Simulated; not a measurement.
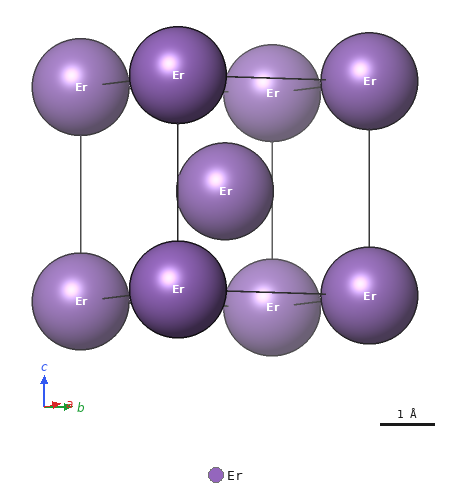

**Figure 1.** The structure as given in the input (spheres-only view of the cell 2 times as large as that of the calculation, set on its symmetry axes, seen at an oblique angle).

**Run report: Er, single-point calculation**

- system: Er (1 atom in the cell)
- method: DFT, PBEsol, PAW with the program's default frozen-core files, scalar-relativistic, no spin polarisation

The structure derives from a Materials Project entry. Its volume is 1.04 times that of the source entry. It belongs to a series of runs on one base structure; here: volume scaled by 1.04, no spin polarisation, PAW files.

Input
```yaml
crystal:
  lattice:
    - [-2.0039669484, 2.0039669484, 2.0039669484]
    - [2.0039669484, -2.0039669484, 2.0039669484]
    - [2.0039669484, 2.0039669484, -2.0039669484]
  atoms:
    - { symbol: Er, position: [0.0, 0.0, 0.0] }
kpoints:
  mp_grid: { grid: [12, 12, 12] }
scf:
  occupations: { method: fermi_dirac, width: 0.05 }
hamiltonian:
  xc: pbesol
  pseudopotentials: { kind: paw }
output:
  forces: true
  stress: true
  eigenvalues: true
  write_density: true
  write_potential: true
  elf: true
  volumetric_format: npy
```

Launch command:
```bash
dft run input.yaml --threads 1 --pin off --max-ram 3072MiB --backend cpu --events-out ev --progress --plain --runs-dir out
```

What the program printed
```
band count auto-derived: 16 (N_el = 22.0; filled up to band 11; 15 by the electrons, moments and atoms)
Engine: dft, aarch64-unknown-linux-gnu
Pseudopotentials: kind: paw
Pseudopotential: Er, paw, valence charge 22, recommended cutoff 420 eV (normal), Er.paw
Functional definition: PBEsol
  exchange = pbesol_x
  correlation = pbesol_c
Crystal: 1 atoms, lattice volume = 32.191 Å³
Basis set: ecut = 420 eV, 627 PW (Γ), exchange–correlation on 48×48×48 points (8 copies of the dense FFT grid, shifted against one another)
Bands: 16, of which v1, the nominal top of the filled ones, is band 11 counted from 1 (10 counted from 0)
Symmetry: 48 space group operations
Space group: Im-3m (ITA 229), of the structure as read, at distance tolerance 3.2e-5 Å
k-points: 72 of 1728
Non-local potential: Er, projectors of the file, l = 0: 3, l = 1: 2, l = 2: 2, l = 3: 3
PAW form: soft (Blöchl's): semilocal exchange-correlation on the pseudo side does not see the compensation charge
PAW frozen core: Er, regenerated for the run's functional, and the local potential with it (the file was generated under x = pbe(κ = 0.804, μ = 0.2195149727645171), c = pbe(β = 0.06672455060314922))
PAW one-centre angular grid: Er, 590 points (default); XC on 64 Gauss nodes
Initial density: superposition of atomic densities (neutral atoms: chi_scale 0, normalization atom), corrected by the library's trained network
Initial wavefunctions: pseudopotential atomic-orbital guess
Functional: x = pbesol(κ = 0.804, μ = 0.12345679012345678), c = pbesol(β = 0.046)
SCF iter   1: F=—  HF=-11972.345553 eV  |F-HF|=—  |Δ(HF+E_count)|=         —  Δρ=7.73e-3  dr2=1.36e-2  ethr=1.77e-3  ⟨swp⟩=5.9  Hψ=5600  notcnv=0
preconditioner: auto → Kerker (q_TF=auto, 2.561 Å⁻¹)  [metal: Δε(μ)=0.007 eV  Ē_g=9.598 eV  σ=0.050 eV  W_gap=0.04  n_scr=12 (ndim 8)  ℏωp=29.3 eV  f_vac=0.000  D(μ)=26.95/eV (n_scr^D=958)]
SCF iter   2: F=—  HF=-11972.341568 eV  |F-HF|=—  |Δ(HF+E_count)|=   3.98e-3  Δρ=3.48e-3  dr2=2.80e-3  ethr=6.20e-5  ⟨swp⟩=2.1  Hψ=2342  notcnv=0
SCF iter   3: F=—  HF=-11972.341063 eV  |F-HF|=—  |Δ(HF+E_count)|=   5.05e-4  Δρ=1.52e-3  dr2=3.46e-4  ethr=1.27e-5  ⟨swp⟩=1.0  Hψ=1165  notcnv=0
SCF iter   4: F=—  HF=-11972.340906 eV  |F-HF|=—  |Δ(HF+E_count)|=   1.57e-4  Δρ=5.40e-4  dr2=6.89e-5  ethr=1.57e-6  ⟨swp⟩=1.1  Hψ=1159  notcnv=0
SCF iter   5: F=—  HF=-11972.340893 eV  |F-HF|=—  |Δ(HF+E_count)|=   1.34e-5  Δρ=1.20e-4  dr2=7.69e-6  ethr=3.13e-7  ⟨swp⟩=2.0  Hψ=1669  notcnv=0
SCF iter   6: F=—  HF=-11972.340897 eV  |F-HF|=—  |Δ(HF+E_count)|=   3.88e-6  Δρ=5.91e-5  dr2=1.36e-6  ethr=3.50e-8  ⟨swp⟩=2.0  Hψ=1914  notcnv=0
SCF iter   7: F=-11972.340897 eV  HF=-11972.340897 eV  |F-HF|=3.04e-8  |Δ(HF+E_count)|=   1.07e-7  Δρ=1.84e-5  dr2=7.02e-8  ethr=4.55e-10  ⟨swp⟩=9.8  Hψ=9046  notcnv=0
SCF 1 converged in 7 iterations: F = -11972.340897 eV  dr2 = 7.02e-8
  greatest PAW one-centre occupation: 0.997 electrons in one spin orbital (limit 2), on the Er atom at site 0 (counted from 0), in its partial waves of l = 0
SCF converged after 7 iterations
Free energy (F): -11972.340897 eV
Harris-Foulkes:  -11972.340897 eV  (|F-HF|=3.04e-8)
Internal energy: -11972.118331 eV  (E = F + TS)
E sigma→0 (E₀):  -11972.229614 eV
Entropy (-TS):   -0.222566 eV (-222.566 meV/atom)
Fermi energy:    11.735573 eV
--- Per-component energies (eV) ---
  E_band       = 22.837734
  E_kinetic    = 373.570089
  E_local      = -4650.664068  (includes V_loc(G=0)·N_el)
  E_nonlocal   = 695.133840
  E_hartree    = 1991.423597
  E_xc         = -190.746193
  E_vxc        = -223.566956  (∫ρ·V_xc dr)
  E_paw        = -7027.658181  (= ΣΔE_a)
  E_vpaw       = -154.463808  (= ΣTr[D̂ρ^β])
  E_aug_tail   = 0.000000  (compensation charges beyond the density's cutoff)
  E_ewald      = -3164.146123
  E_core_change = 0.968708  (= ΣΔE_core)
  E_smearing   = -0.222566  (= −TS)
  E_closure    = 0.000000  (closes the sum)
  Σ components = -11972.340897   (vs F -11972.340897, Δ=0.00e0)
--- Forces (eV/Å), atoms counted from 1 ---
  atom   1  Er     0.00000000     0.00000000    -0.00000000
  max |Σ_I F_I| component: 5.34e-31 eV/Å
--- Stress (GPa, compression-positive) ---
       -1.180036      -0.000000      -0.000000
        0.000000      -1.180036      -0.000000
        0.000000      -0.000000      -1.180036
  P = ⅓ Tr σ = -1.1800 GPa (-11.800 kbar)
--- Band table (eV; the first three rows and the last of 72) ---
  k-point 0: bands = ["-36.3201", "-10.4144", "-10.4144", "-10.4144", "6.7925", "11.5080", "11.5080", "11.5080", "11.6929", "11.6929", "11.6929", "11.7605", "14.7391", "14.7391", "14.7391", "16.8998"]
  k-point 1: bands = ["-36.3171", "-10.4586", "-10.4280", "-10.4146", "6.9914", "11.5073", "11.5107", "11.5139", "11.6840", "11.6887", "11.6888", "11.7465", "14.5838", "14.6597", "14.9541", "16.6608"]
  k-point 2: bands = ["-36.3089", "-10.5772", "-10.4648", "-10.4153", "7.5556", "11.5062", "11.5166", "11.5320", "11.6619", "11.6689", "11.6797", "11.7257", "14.1994", "14.2918", "15.5755", "16.4235"]
  k-point 71: bands = ["-36.2411", "-10.8428", "-10.8428", "-10.8428", "10.9736", "10.9736", "11.5331", "11.5710", "11.5710", "11.5710", "11.7143", "11.7143", "11.7143", "18.1373", "18.1373", "18.1373"]
```

File rho_z.tsv
```
# z_ang	rho[e/angstrom^3]
# format = dft-planar-average/11
# lattice	-2.003966948	2.003966948	2.003966948
# lattice	2.003966948	-2.003966948	2.003966948
# lattice	2.003966948	2.003966948	-2.003966948
# sites	1
# site	68	0.000000000	0.000000000	0.000000000
0.000000	2.067761e0
0.144624	1.939123e0
0.289248	1.606004e0
0.433872	1.190485e0
0.578495	8.092786e-1
0.723119	5.231889e-1
0.867743	3.364782e-1
1.012367	2.248718e-1
1.156991	1.611036e-1
1.301615	1.255568e-1
1.446239	1.064859e-1
1.590862	9.732573e-2
1.735486	9.464165e-2
1.880110	9.732573e-2
2.024734	1.064859e-1
2.169358	1.255568e-1
2.313982	1.611036e-1
2.458606	2.248718e-1
2.603229	3.364782e-1
2.747853	5.231889e-1
2.892477	8.092786e-1
3.037101	1.190485e0
3.181725	1.606004e0
3.326349	1.939123e0
```

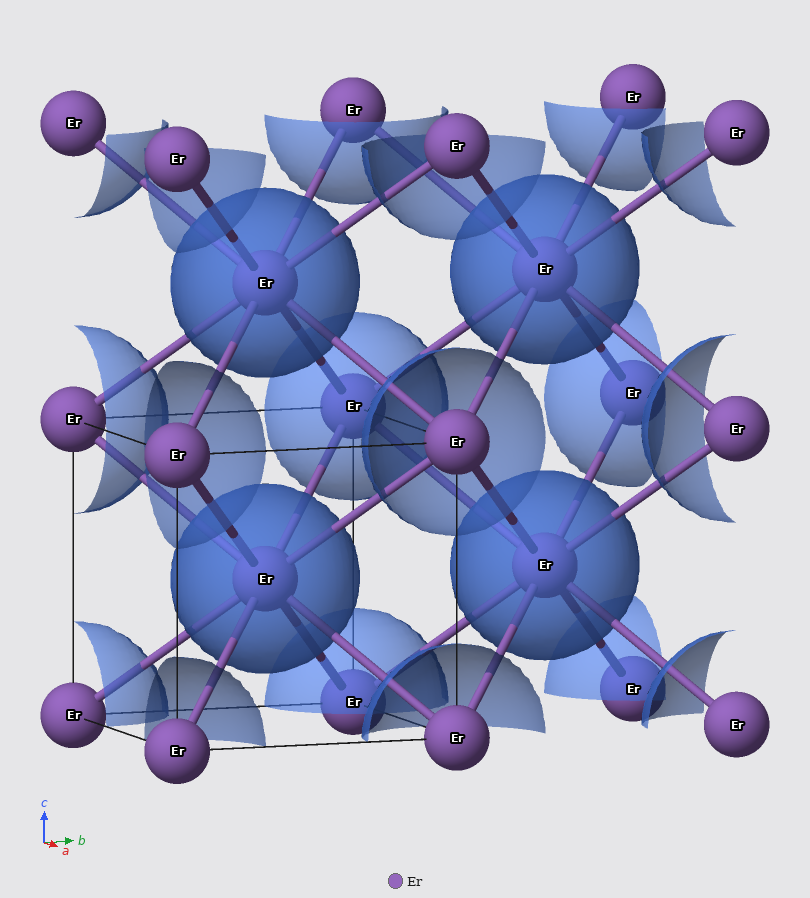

**Figure 2.** Isosurface of the valence electron density at 0.2 e/Å³ (blue), seen slightly off an axis. Sticks mark near contacts. The outline is the cell set on symmetry axes. At this value the density breaks into separate islands; it holds about 90 % of the electrons treated as valence (semicore included). It is pinched off along the Er–Er (3.47 Å) contacts. On the grid the lowest density along these lines, outside the cores, is 0.09 e/Å³ (Er–Er, 3.47 Å). The fields are those of the smooth PAW valence density.

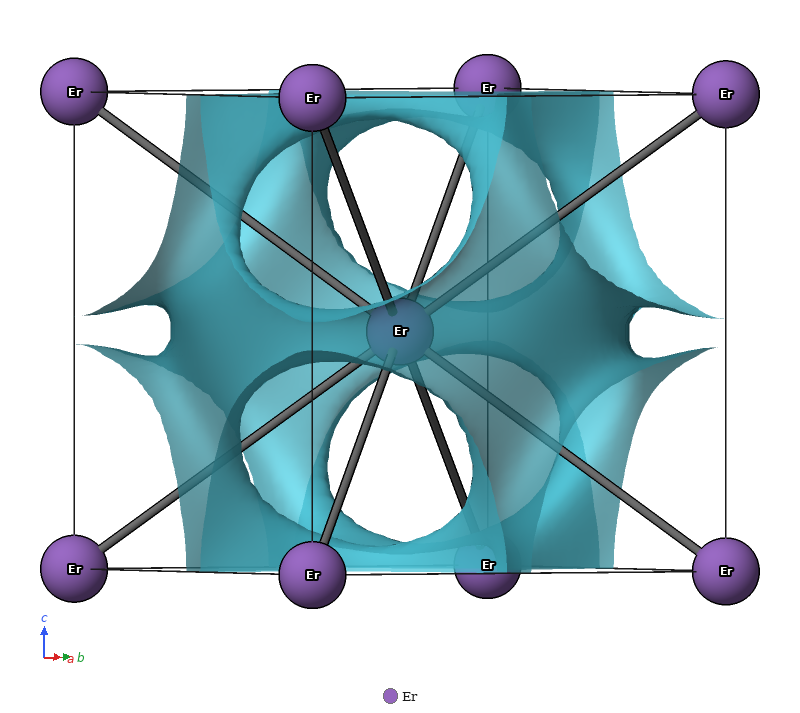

**Figure 3.** Isosurface of the electron localisation function at 0.4 (cyan), seen at an oblique angle. Core shells and regions of very low density are left out. Sticks mark near contacts. The outline is the cell set on symmetry axes. Along the contacts the grid gives the following. Er–Er (3.47 Å): the ELF is about 0.10 at the midpoint; no shared electron pair.

Results in brief

| quantity | value |
| --- | --- |
| outcome | converged |
| space group (tolerance 0.01 Å) | Im-3m (229) |
| electrons treated | 22 |
| free energy | −11972.3409 eV |
| Fermi energy | 11.736 eV |
| pressure | −1.18 GPa |
| largest force (length of the vector) | under 0.001 eV/Å |
| hardware | 1 thread of Arm Neoverse V1, 24 GiB of memory available, shared host |
| wall time | 2.8 s |
| peak memory | 0.31 GiB |

The f shell of Er is treated without spin polarisation, U or localised f states, so volume, moduli and energies can differ much from those of the real material.
